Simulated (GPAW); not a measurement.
# Momentum dependence of losses in AlAs

AlAs, cubic, space group F4̄3m (No. 216), a = 5.661 Å. GPAW computed the loss function with PBE in the random-phase approximation, with local fields, on 14 × 14 × 14 k-points and with Lorentzian lines of 0.40 eV full width. Each curve belongs to one momentum that the fast electron hands over, and is widened by a Gaussian of 0.8 eV, much as a spectrometer would do.

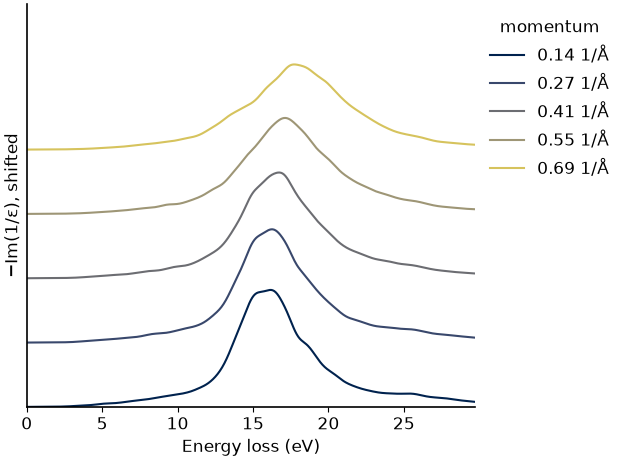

```
momentum (1/Å)  highest point (eV)  its height
          0.14                16.2        3.01
          0.27                16.2        2.91
          0.41                16.8        2.72
          0.55                17.1        2.47
          0.69                17.8        2.19
```

The highest point moves up with momentum, from 16.2 to 17.8 eV. Its height falls with each step. The momentum points along a body diagonal of the cube.

Wall times in the study that this comes from, which may hold more runs than are used here (GPAW, PBE, AlAs, 2 atoms, cutoff 500 eV), all on 1 thread of Arm Neoverse V1, shared host:

| run | k-mesh | local-field cutoff | wall time |
| --- | --- | --- | --- |
| SCF | 8×8×8 | – | 7 s |
| states at fixed density | 14×14×14 | – | 2.8 min |
| loss spectrum | 14×14×14 | 60 eV | 2.4 min |

Each time is that of one step. Some steps read the files of earlier runs, which need not all be listed here.
